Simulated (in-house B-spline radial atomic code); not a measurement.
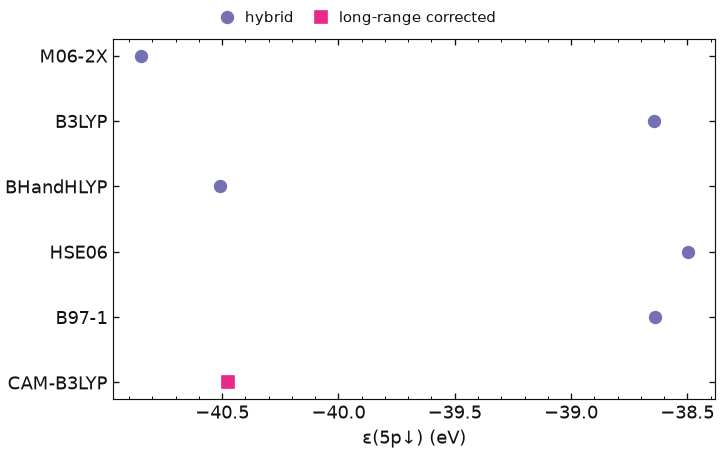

Dy²⁺ (Z = 66, 64 electrons) in the configuration [Xe] 4f10 (high spin). All runs are non-relativistic, spin-polarised and spherical, computed with an in-house B-spline radial code. The plot shows the eigenvalue (eV) of the 5p down orbital by 6 methods.

> Rank the methods.

The deepest is M06-2X (−40.85) and the shallowest HSE06 (−38.50), a spread of 2.35 eV. In order (eV): M06-2X (−40.85), BHandHLYP (−40.51), CAM-B3LYP (−40.47), B3LYP (−38.64), B97-1 (−38.64), HSE06 (−38.50).

Cost: 6 timed runs behind this needed 0.71 to 3.7 s of wall time each (median 0.86 s), on one thread (processor not recorded).
